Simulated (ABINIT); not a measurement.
# Excitons of SrTiO3 (Tausonite): kernels and approximations, part 2 of 3

Aim: the absorption spectrum of SrTiO3 (Tausonite) with electron-hole interaction, and what each part of the kernel does.

ABINIT 10.8.3; PBE and many-body steps on it, plane waves. Known limits of the many-body steps: not at the basis limit; no spin-orbit coupling; coarse k mesh; bindings not settled in the k mesh.

So far. Step 5 (Excitons): The lowest state lies at 3.380 eV, 0.456 eV under the direct gap. Step 6 (Triplet (no exchange term)): The lowest triplet lies at 3.374 eV; without spin-orbit coupling triplets are dark, so no spectrum is read.

## (7) Beyond Tamm-Dancoff

Level of this step: Bethe-Salpeter equation on PBE with a scissors shift, plane waves, norm-conserving pseudopotentials (ABINIT).

Contents of run.abi:

```
acell 3*1.0 Angstrom
rprim 
  3.905280000000 0.000000000000 0.000000000000
  0.000000000000 3.905280000000 0.000000000000
  0.000000000000 0.000000000000 3.905280000000
ntypat 3
znucl 38 22 8
natom 5
typat 1 2 3 3 3
xred 
  0.500000000000 0.500000000000 0.500000000000
  0.000000000000 0.000000000000 0.000000000000
  0.500000000000 0.000000000000 0.000000000000
  0.000000000000 0.500000000000 0.000000000000
  0.000000000000 0.000000000000 0.500000000000
pp_dirpath "pseudos"
pseudos "Sr.upf, Ti.upf, O.upf"
ecut 38
ngkpt 4 4 4
nshiftk 1
shiftk 0 0 0
kptopt 1
chksymbreak 0
istwfk *1
occopt 1
irdwfk 1
optdriver 99
bs_calctype 1
mbpt_sciss 1.573 eV
bs_loband 17
nband 24
bs_exchange_term 1
bs_coulomb_term 11
bs_coupling 1
bs_algorithm 1
bs_freq_mesh 0 8 0.05 eV
zcut 0.15 eV
ecuteps 4
ecutwfn 19
inclvkb 2
irdscr 1
indata_prefix "in"
outdata_prefix "out"
tmpdata_prefix "tmp"
```

Launch:

```
$ OMP_NUM_THREADS=1 mpirun -n 8 abinit run.abi > log
```

Numbers of over 12 decimals in the logs are rounded to 6 here.

The log of the run:

```text
.Version 10.8.3 of ABINIT. v10.8.2 released Aug 2026.

 Symmetries : space group Pm -3 m (#221); Bravais cP (primitive cubic)
[... echo of the input left out ...]
== DATASET  1 ==================================================================
-   mpi_nproc: 8, omp_nthreads: 1 (-1 if OMP is not activated)

--- !DatasetInfo
iteration_state: {dtset: 1, }
dimensions: {natom: 5, nkpt: 10, mband: 24, nsppol: 1, nspinor: 1, nspden: 1, mpw: 1622, }
cutoff_energies: {ecut:  19.0, pawecutdg:  -1.0, }
electrons: {nelect:   4.00000000E+01, charge:   0.00000000E+00, occopt:   1.00000000E+00, tsmear:   1.00000000E-02, }

 Exciton: Calculation of dielectric properties by solving the Bethe-Salpeter equation
 in frequency domain and reciprocal space on a transitions basis set.
 Based on a program developed by L. Reining, V. Olevano, F. Sottile,
 S. Albrecht, and G. Onida. Incorporated in ABINIT by M. Giantomassi.

.Using double precision arithmetic ; gwpc =  8

[... cell and pseudopotentials left out ...]
--------------------------------------------------------------------------------

 ==== K-mesh for the wavefunctions ====
 Number of points in the irreducible wedge :    10
[... list of points left out ...]
 Together with 48 symmetry operations and time-reversal symmetry
 yields    64 points in the full Brillouin Zone.

 ==== Q-mesh for the screening function ====
 Number of points in the irreducible wedge :    10
[... list of points left out ...]
 Together with 48 symmetry operations and time-reversal symmetry
 yields    64 points in the full Brillouin Zone.

 vcoul_init : cutoff-mode = AUXILIARY_FUNCTION
 q-points for optical limit:   1
     1)      0.000010    0.000020    0.000030
 setmesh: FFT mesh size selected  =    24x   24x   24
[...]
q = (  0.000000  0.000000  1.174549) [r.l.u.]
 q = (  1.174549  0.000000  0.000000) [r.l.u.]
 q = (  0.000000  1.174549  0.000000) [r.l.u.]
 q = (  0.000000  0.000000  1.174549) [r.l.u.]
 Number of electrons calculated from density =   39.9718; Expected =   40.0000
 average of density, n =  0.099449
 r_s =    1.3390
 omega_plasma =   30.4198 [eV]

. Writing resonant excitonic Hamiltonian on file out_BSR; file size=   0.01 [Gb].
. Writing coupling excitonic Hamiltonian on file out_BSC; file size=   0.01 [Gb].
. Direct diagonalization of the full excitonic Hamiltonian, Matrix size= 2048
. Using LAPACK sequential version to solve FHv = ev with H positive definite.
 First excitonic eigenvalue:    3.38 [eV].
 Last  excitonic eigenvalue:   11.89 [eV].

 GW  direct gap       3.84  0.00 [eV]
 EXC direct gap       3.38  0.00 [eV]
 EXC binding energy   0.45  0.00 [eV]

 Excitonic eigenvalues up to the GW energy gap [eV]
*** (  3.38  0.00)
*** (  3.38  0.00)
*** (  3.38  0.00)
[...]
*** (  3.78  0.00)
*** (  3.78  0.00)

 Macroscopic dielectric function:
 omega [eV] <KS_RPA_nlf>  <GW_RPA_nlf>  <BSE>
   0.0000   4.1852   0.0000   3.2814   0.0000   3.6477  -0.0000
   0.0500   4.1858   0.0036   3.2816   0.0011   3.6480   0.0019
   0.1000   4.1876   0.0073   3.2821   0.0023   3.6490   0.0037
[...]
0.4000   4.2241   0.0300   3.2934   0.0091   3.6676   0.0152
   0.4500   4.2346   0.0341   3.2967   0.0103   3.6730   0.0171

 Writing KS-RPA macroscopic dielectric function without local fields to file: out_RPA_NLF_MDF
 Writing GW-RPA macroscopic dielectric function without local fields to file: out_GW_NLF_MDF
 Writing EXC Macroscopic dielectric function to file: out_EXC_MDF

== END DATASET(S) ==============================================================
================================================================================

 -outvars: echo values of variables after computation  --------
           etotal      0.0000000000E+00
            nband          24
             nkpt          10
          spgroup         221
 [... the other variables as echoed above ...]

 Calculation completed.
```

It took 2.5 min on 8 MPI ranks of Arm Neoverse N1, shared host; peak memory 0.82 GiB.

Numbers from this step:

```yaml
direct_gap_of_the_transition_levels: 3.836 eV
transitions_in_the_window: 1024
lowest_state: 3.38 eV
binding_of_the_lowest_state_below_the_direct_gap: 0.4561 eV
coulomb_term_of_one_mesh_cell: 0.4089 eV
```

The binding is 1.1 times the screened Coulomb term of one mesh cell (0.41 eV), so it is not shown settled.

The lowest state lies at 3.380 eV, 0.456 eV under the direct gap.

The ε₂ has structure finer than the step of the table below, so its rows give means over 0.5 eV, whole bins alone (the curve runs from 0 to 7.95 eV). Peaks (eV: height): BSE 3.70: 6.27, 5.10: 12.6, 7.15: 5.41; no electron-hole interaction 4.15: 5.44, 6.05: 10.8, 7.65: 5.32; Kohn-Sham, no shift 2.60: 5.47, 4.50: 10.8, 6.10: 5.28, 6.45: 5.08.

Mean over the three Cartesian directions of q; broadening 0.15 eV; transition window only. Limits: finite bands, cutoff and mesh; no spin-orbit coupling; coarse k mesh; exciton not shown settled in the k mesh. The ε₂ by photon energy; means over each step:

| photon energy (eV) | BSE | no electron-hole interaction | Kohn-Sham, no shift |
| --- | --- | --- | --- |
| 0.5 | 0.0193 | 0.0116 | 0.0389 |
| 1.0 | 0.0424 | 0.0247 | 0.0946 |
| 1.5 | 0.0757 | 0.0415 | 0.219 |
| 2.0 | 0.135 | 0.0662 | 0.960 |
| 2.5 | 0.283 | 0.109 | 3.92 |
| 3.0 | 1.15 | 0.210 | 2.49 |
| 3.5 | 5.10 | 0.728 | 1.19 |
| 4.0 | 2.98 | 3.56 | 5.19 |
| 4.5 | 1.73 | 2.98 | 9.26 |
| 5.0 | 8.01 | 1.15 | 5.57 |
| 5.5 | 6.28 | 4.41 | 2.09 |
| 6.0 | 5.75 | 9.19 | 3.72 |
| 6.5 | 1.65 | 6.15 | 3.55 |
| 7.0 | 3.30 | 2.31 | 1.55 |
| 7.5 | 2.30 | 3.45 | 0.702 |

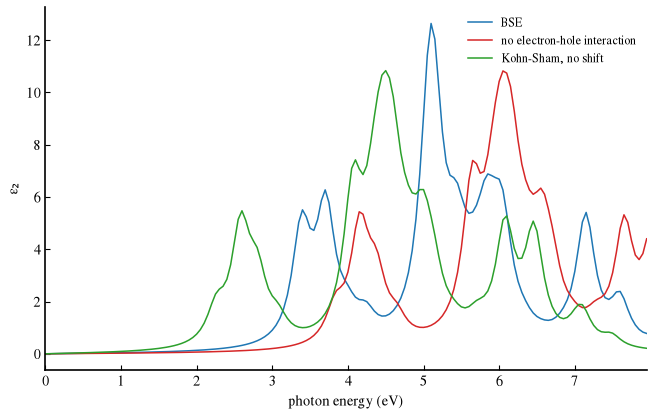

ε₂, plotted against photon energy.

## (8) RPA with local fields (no direct term)

run.abi: that of step 7 with these lines changed.

```diff
@@ -29,9 +29,9 @@
 mbpt_sciss 1.573 eV
-bs_loband 17
-nband 24
+bs_loband 15
+nband 26
 bs_exchange_term 1
-bs_coulomb_term 11
-bs_coupling 1
-bs_algorithm 1
-bs_freq_mesh 0 8 0.05 eV
+bs_coulomb_term 0
+bs_coupling 0
+bs_algorithm 2
+bs_freq_mesh 0 10 0.1 eV
 zcut 0.15 eV
@@ -41,2 +41,4 @@
 irdscr 1
+bs_haydock_niter 300
+bs_haydock_tol -0.02 0
 indata_prefix "in"
```

The log of the run:

```text
.Version 10.8.3 of ABINIT. v10.8.2 released Aug 2026.

 Symmetries : space group Pm -3 m (#221); Bravais cP (primitive cubic)
[... echo of the input left out ...]
== DATASET  1 ==================================================================
-   mpi_nproc: 8, omp_nthreads: 1 (-1 if OMP is not activated)

--- !DatasetInfo
iteration_state: {dtset: 1, }
dimensions: {natom: 5, nkpt: 10, mband: 26, nsppol: 1, nspinor: 1, nspden: 1, mpw: 1622, }
cutoff_energies: {ecut:  19.0, pawecutdg:  -1.0, }
[...]
0.1000   5.0615   0.0083   3.9642   0.0027   3.9279   0.0026
   0.2000   5.0698   0.0168   3.9669   0.0054   3.9305   0.0052
[...]
0.8000   5.2469   0.0767   4.0215   0.0225   3.9832   0.0217
   0.9000   5.3015   0.0899   4.0375   0.0256   3.9986   0.0247

== END DATASET(S) ==============================================================
================================================================================

 -outvars: echo values of variables after computation  --------
           etotal      0.0000000000E+00
            nband          26
             nkpt          10
          spgroup         221
 [... the other variables as echoed above ...]

 Calculation completed.
```

Wall time 9.9 s (8 MPI ranks); peak memory 0.73 GiB.

Numbers from this step:

* direct gap of the transition levels: 3.836 eV
* transitions in the window: 2304

The ε₂ has structure finer than the step of the table below, so its rows give means over 0.5 eV, whole bins alone (the curve runs from 0 to 10 eV). Peaks (eV: height): BSE 4.20: 5.31, 6.10: 11.0, 8.00: 6.34; no electron-hole interaction 4.20: 5.53, 6.10: 11.2, 8.00: 6.00, 9.80: 3.34; Kohn-Sham, no shift 2.60: 5.64, 4.50: 11.2, 6.10: 6.15, 8.20: 3.36.

Mean over the three Cartesian directions of q; broadening 0.15 eV; transition window only. Limits: finite bands, cutoff and mesh; no spin-orbit coupling; coarse k mesh. The ε₂ by photon energy; means over each step:

| photon energy (eV) | BSE | no electron-hole interaction | Kohn-Sham, no shift |
| --- | --- | --- | --- |
| 0.5 | 0.0132 | 0.0137 | 0.0446 |
| 1.0 | 0.0281 | 0.0291 | 0.108 |
| 1.5 | 0.0469 | 0.0487 | 0.245 |
| 2.0 | 0.0739 | 0.0771 | 1.02 |
| 2.5 | 0.120 | 0.126 | 4.03 |
| 3.0 | 0.224 | 0.237 | 3.43 |
| 3.5 | 0.738 | 0.800 | 1.97 |
| 4.0 | 3.37 | 3.62 | 5.98 |
| 4.5 | 3.75 | 3.82 | 9.69 |
| 5.0 | 1.76 | 1.89 | 6.34 |
| 5.5 | 4.66 | 5.30 | 2.59 |
| 6.0 | 9.04 | 9.55 | 4.61 |
| 6.5 | 7.65 | 6.98 | 4.53 |
| 7.0 | 3.03 | 2.83 | 2.37 |
| 7.5 | 4.20 | 4.21 | 1.89 |
| 8.0 | 5.26 | 4.96 | 2.91 |
| 8.5 | 2.54 | 2.42 | 2.33 |
| 9.0 | 1.99 | 1.93 | 0.872 |
| 9.5 | 2.70 | 2.73 | 1.04 |

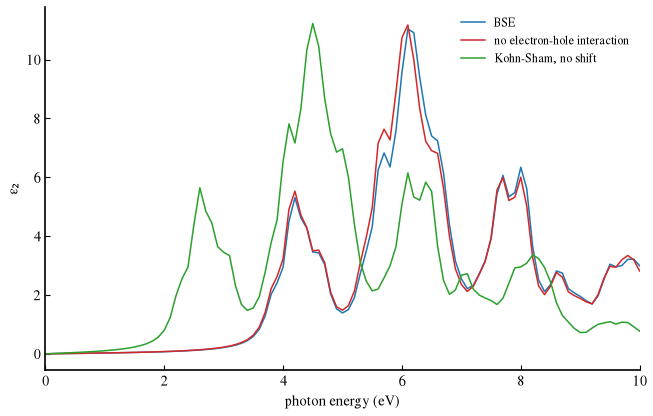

ε₂, plotted against photon energy.

## (9) Model screening

run.abi: that of step 8 with these lines changed.

```diff
@@ -32,3 +32,3 @@
 bs_exchange_term 1
-bs_coulomb_term 0
+bs_coulomb_term 21
 bs_coupling 0
@@ -40,3 +40,4 @@
 inclvkb 2
-irdscr 1
+mdf_epsinf 6.4
+irdden 1
 bs_haydock_niter 300
```

The log of the run:

```text
.Version 10.8.3 of ABINIT. v10.8.2 released Aug 2026.

 Symmetries : space group Pm -3 m (#221); Bravais cP (primitive cubic)
[... echo of the input left out ...]
== DATASET  1 ==================================================================
-   mpi_nproc: 8, omp_nthreads: 1 (-1 if OMP is not activated)

--- !DatasetInfo
iteration_state: {dtset: 1, }
dimensions: {natom: 5, nkpt: 10, mband: 26, nsppol: 1, nspinor: 1, nspden: 1, mpw: 1622, }
cutoff_energies: {ecut:  19.0, pawecutdg:  -1.0, }
[...]
0.1000   5.0615   0.0083   3.9642   0.0027   4.4286   0.0043
   0.2000   5.0698   0.0168   3.9669   0.0054   4.4329   0.0085
[...]
0.8000   5.2469   0.0767   4.0215   0.0225   4.5207   0.0365
   0.9000   5.3015   0.0899   4.0375   0.0256   4.5467   0.0419

== END DATASET(S) ==============================================================
================================================================================

 -outvars: echo values of variables after computation  --------
           etotal      0.0000000000E+00
            nband          26
             nkpt          10
          spgroup         221
 [... the other variables as echoed above ...]

 Calculation completed.
```

Elapsed: 2.7 min, on 8 MPI ranks; peak memory 0.85 GiB.

This step gave:

```
direct gap of the transition levels : 3.836 eV
transitions in the window           : 2304
Coulomb term of one mesh cell       : 0.4089 eV
```

The ε₂ has structure finer than the step of the table below, so its rows give means over 0.5 eV, whole bins alone (the curve runs from 0 to 10 eV). Peaks (eV: height): BSE 3.70: 6.94, 5.20: 11.6, 5.80: 8.78, 7.10: 7.08, 9.30: 2.98; no electron-hole interaction 4.20: 5.53, 6.10: 11.2, 8.00: 6.00, 9.80: 3.34; Kohn-Sham, no shift 2.60: 5.64, 4.50: 11.2, 6.10: 6.15, 8.20: 3.36.

Mean over the three Cartesian directions of q; broadening 0.15 eV; transition window only. Limits: finite bands, cutoff and mesh; no spin-orbit coupling; coarse k mesh; exciton not shown settled in the k mesh. ε₂ against photon energy; means over each step:

| photon energy (eV) | BSE | no electron-hole interaction | Kohn-Sham, no shift |
| --- | --- | --- | --- |
| 0.5 | 0.0220 | 0.0137 | 0.0446 |
| 1.0 | 0.0480 | 0.0291 | 0.108 |
| 1.5 | 0.0844 | 0.0487 | 0.245 |
| 2.0 | 0.147 | 0.0771 | 1.02 |
| 2.5 | 0.291 | 0.126 | 4.03 |
| 3.0 | 1.03 | 0.237 | 3.43 |
| 3.5 | 4.80 | 0.800 | 1.97 |
| 4.0 | 4.45 | 3.62 | 5.98 |
| 4.5 | 2.80 | 3.82 | 9.69 |
| 5.0 | 8.09 | 1.89 | 6.34 |
| 5.5 | 8.17 | 5.30 | 2.59 |
| 6.0 | 6.84 | 9.55 | 4.61 |
| 6.5 | 2.31 | 6.98 | 4.53 |
| 7.0 | 4.57 | 2.83 | 2.37 |
| 7.5 | 3.29 | 4.21 | 1.89 |
| 8.0 | 1.87 | 4.96 | 2.91 |
| 8.5 | 1.65 | 2.42 | 2.33 |
| 9.0 | 2.19 | 1.93 | 0.872 |
| 9.5 | 2.33 | 2.73 | 1.04 |

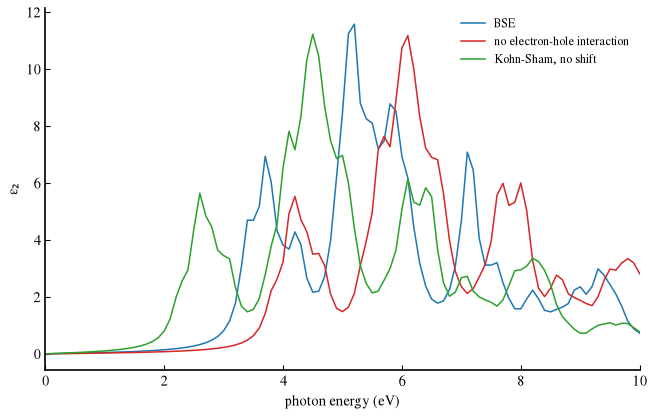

ε₂, plotted against photon energy.

## (10) Empty states on the mesh, 6×6×6 mesh, 37 bands

This step: DFT, PBE, plane waves, norm-conserving pseudopotentials.

run.abi: that of step 9 with these lines changed.

```diff
@@ -18,28 +18,15 @@
 ecut 38
-ngkpt 4 4 4
+ngkpt 6 6 6
 nshiftk 1
-shiftk 0 0 0
-kptopt 1
+shiftk 0.11 0.21 0.31
+kptopt 3
 chksymbreak 0
+iscf -2
+irdden 1
 istwfk *1
-occopt 1
-irdwfk 1
-optdriver 99
-bs_calctype 1
-mbpt_sciss 1.573 eV
-bs_loband 15
-nband 26
-bs_exchange_term 1
-bs_coulomb_term 21
-bs_coupling 0
-bs_algorithm 2
-bs_freq_mesh 0 10 0.1 eV
-zcut 0.15 eV
-ecuteps 4
-ecutwfn 19
-inclvkb 2
-mdf_epsinf 6.4
-irdden 1
-bs_haydock_niter 300
-bs_haydock_tol -0.02 0
+nband 37
+nbdbuf 4
+tolwfr 1e-09
+nstep 60
+prtvol 0
 indata_prefix "in"
```

The log of the run:

```text
.Version 10.8.3 of ABINIT. v10.8.2 released Aug 2026.

 Symmetries : space group Pm -3 m (#221); Bravais cP (primitive cubic)
[... echo of the input left out ...]
== DATASET  1 ==================================================================
-   mpi_nproc: 8, omp_nthreads: 1 (-1 if OMP is not activated)

--- !DatasetInfo
iteration_state: {dtset: 1, }
dimensions: {natom: 5, nkpt: 216, mband: 37, nsppol: 1, nspinor: 1, nspden: 1, mpw: 4536, }
cutoff_energies: {ecut:  38.0, pawecutdg:  -1.0, }
[...]
0.21182    0.23726    0.23940    0.24000    0.32611    0.32743    0.32808    0.41717
   0.41968    0.45774    0.45786    0.48762    0.56468    0.56554    0.56594    0.83559
   0.87257    0.87383    0.87913    1.00473    1.01445
 prteigrs : prtvol=0 or 1, do not print more k-points.

== END DATASET(S) ==============================================================
================================================================================

 -outvars: echo values of variables after computation  --------
            nband          37
             nkpt         216
          spgroup         221
 [... the other variables as echoed above ...]

 Calculation completed.
```

Run time: 3.1 min. Hardware: 8 MPI ranks; peak memory 1.1 GiB.

This step gave:

```
gap                                                           : 1.963 eV
k of the valence top                                          : -0.4817, -0.465, -0.4483
k of the conduction bottom                                    : 0.0183, 0.035, 0.0517
least direct gap                                              : 2.343 eV
k points computed                                             : 216
lowest point of the top converged band, above the valence top : 12.44 eV
```

On this mesh the gap is 1.963 eV.

## (11) Denser, shifted k mesh (6×6×6)

This step: Bethe-Salpeter equation on PBE with a scissors shift, plane waves, norm-conserving pseudopotentials.

run.abi: that of step 10 with these lines changed.

```diff
@@ -23,10 +23,23 @@
 chksymbreak 0
-iscf -2
+istwfk *1
+occopt 1
+irdwfk 1
+optdriver 99
+bs_calctype 1
+mbpt_sciss 1.573 eV
+bs_loband 16
+nband 26
+bs_exchange_term 1
+bs_coulomb_term 21
+bs_coupling 0
+bs_algorithm 2
+bs_freq_mesh 0 10 0.1 eV
+zcut 0.15 eV
+ecuteps 3
+ecutwfn 19
+inclvkb 2
+mdf_epsinf 6.4
 irdden 1
-istwfk *1
-nband 37
-nbdbuf 4
-tolwfr 1e-09
-nstep 60
-prtvol 0
+bs_haydock_niter 300
+bs_haydock_tol -0.02 0
 indata_prefix "in"
```

The log of the run:

```text
.Version 10.8.3 of ABINIT. v10.8.2 released Aug 2026.

 Symmetries : space group Pm -3 m (#221); Bravais cP (primitive cubic)
[... echo of the input left out ...]
== DATASET  1 ==================================================================
-   mpi_nproc: 8, omp_nthreads: 1 (-1 if OMP is not activated)

--- !DatasetInfo
iteration_state: {dtset: 1, }
dimensions: {natom: 5, nkpt: 216, mband: 26, nsppol: 1, nspinor: 1, nspden: 1, mpw: 1612, }
cutoff_energies: {ecut:  19.0, pawecutdg:  -1.0, }
[...]
0.1000   4.3826   0.0059   3.5024   0.0021   3.8955   0.0033
   0.2000   4.3885   0.0119   3.5044   0.0042   3.8988   0.0066
[...]
0.8000   4.5121   0.0525   3.5471   0.0175   3.9665   0.0280
   0.9000   4.5494   0.0608   3.5595   0.0199   3.9865   0.0320

== END DATASET(S) ==============================================================
================================================================================

 -outvars: echo values of variables after computation  --------
           etotal      0.0000000000E+00
            nband          26
             nkpt         216
          spgroup         221
 [... the other variables as echoed above ...]

 Calculation completed.
```

The job ended after 15 min (8 MPI ranks; peak memory 5 GiB).

Numbers from this step:

```
direct gap of the transition levels : 3.916 eV
transitions in the window           : 6480
Coulomb term of one mesh cell       : 0.2726 eV
```

## (12) Empty states on the mesh, 8×8×8 mesh, 37 bands

This step: DFT, PBE, plane waves, norm-conserving pseudopotentials.

run.abi: that of step 11 with these lines changed.

```diff
@@ -18,3 +18,3 @@
 ecut 38
-ngkpt 6 6 6
+ngkpt 8 8 8
 nshiftk 1
@@ -23,23 +23,10 @@
 chksymbreak 0
+iscf -2
+irdden 1
 istwfk *1
-occopt 1
-irdwfk 1
-optdriver 99
-bs_calctype 1
-mbpt_sciss 1.573 eV
-bs_loband 16
-nband 26
-bs_exchange_term 1
-bs_coulomb_term 21
-bs_coupling 0
-bs_algorithm 2
-bs_freq_mesh 0 10 0.1 eV
-zcut 0.15 eV
-ecuteps 3
-ecutwfn 19
-inclvkb 2
-mdf_epsinf 6.4
-irdden 1
-bs_haydock_niter 300
-bs_haydock_tol -0.02 0
+nband 37
+nbdbuf 4
+tolwfr 1e-09
+nstep 60
+prtvol 0
 indata_prefix "in"
```

The log of the run:

```text
.Version 10.8.3 of ABINIT. v10.8.2 released Aug 2026.

 Symmetries : space group Pm -3 m (#221); Bravais cP (primitive cubic)
[... echo of the input left out ...]
== DATASET  1 ==================================================================
-   mpi_nproc: 8, omp_nthreads: 1 (-1 if OMP is not activated)

--- !DatasetInfo
iteration_state: {dtset: 1, }
dimensions: {natom: 5, nkpt: 512, mband: 37, nsppol: 1, nspinor: 1, nspden: 1, mpw: 4538, }
cutoff_energies: {ecut:  38.0, pawecutdg:  -1.0, }
[...]
0.21175    0.23904    0.24027    0.24062    0.32546    0.32621    0.32660    0.41655
   0.41798    0.45659    0.45666    0.48603    0.56461    0.56509    0.56532    0.83677
   0.87343    0.87414    0.87722    1.01202    1.01807
 prteigrs : prtvol=0 or 1, do not print more k-points.

== END DATASET(S) ==============================================================
================================================================================

 -outvars: echo values of variables after computation  --------
            nband          37
             nkpt         512
          spgroup         221
 [... the other variables as echoed above ...]

 Calculation completed.
```

Wall time 7.1 min (8 MPI ranks); peak memory 1.8 GiB.

This step gave:

- gap: 1.939 eV
- k of the valence top: -0.4862, -0.4737, -0.4612
- k of the conduction bottom: 0.0138, 0.0263, 0.0388
- least direct gap: 2.309 eV
- k points computed: 512
- lowest point of the top converged band, above the valence top: 12.33 eV

On this mesh the gap is 1.939 eV.

(Part 2 of 3 ends here.)

[Paths, hosts, dates, memory and timing lines, banners, echoed tables and standing remarks are left out of the program output.]

[Logs are printed without paths, hosts, clocks, repeated set-up lines and the standing remarks that a program may print on its own settings, such as how far it seeks lower states.]

[Runs of the session that timed out or met a known fault of the program may be left out.]

[Hosts, paths, dates, database ids (printed as entryN), source tags and the programs' standing remarks are cut or masked in the printed files.]

[G0W0 gaps are taken among the corrected bands and points alone; a level outside them can change the order at an edge.]

[Where the unnamed code stands beside ABINIT at settings called matched, ABINIT's density can come from a denser mesh and the files from another edition; pairs whose starting gaps differed by over 0.03 eV were left out, so agreement reads better than it is.]
